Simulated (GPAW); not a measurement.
# Mg: how losses change with momentum transfer

Magnesium (Mg), space group P6₃/mmc (No. 194); a = 3.209 Å and c = 5.210 Å. GPAW computed the loss function with PBE in the random-phase approximation, with local fields, on 18 × 18 × 9 k-points and with Lorentzian lines of 0.30 eV full width. Each curve belongs to one momentum that the fast electron hands over, and is widened by a Gaussian of 0.8 eV, much as a spectrometer would do.

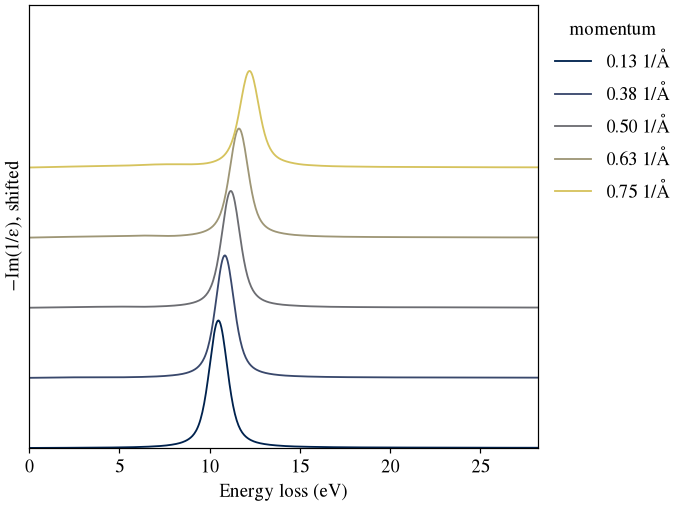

| momentum (1/Å) | highest point (eV) | its height |
| --- | --- | --- |
| 0.13 | 10.5 | 9.66 |
| 0.38 | 10.9 | 9.28 |
| 0.50 | 11.2 | 8.84 |
| 0.63 | 11.6 | 8.26 |
| 0.75 | 12.2 | 7.32 |

The highest point moves up with momentum, from 10.5 to 12.2 eV. Its height falls with each step. All momenta lie at a right angle to the main axis.

The run also holds a curve at 1.00 1/Å, not shown here.

Wall times in the study that this comes from, which may hold more runs than are used here (GPAW, PBE, Mg, 2 atoms, cutoff 500 eV), all on 1 thread of Arm Neoverse V1, shared host:

| run | k-mesh | local-field cutoff | wall time |
| --- | --- | --- | --- |
| SCF | 9×9×5 | – | 16 s |
| states at fixed density | 18×18×9 | – | 7.6 min |
| loss spectrum | 18×18×9 | 50 eV | 14 min |

Each time is that of one step. Some steps read the files of earlier runs, which need not all be listed here.
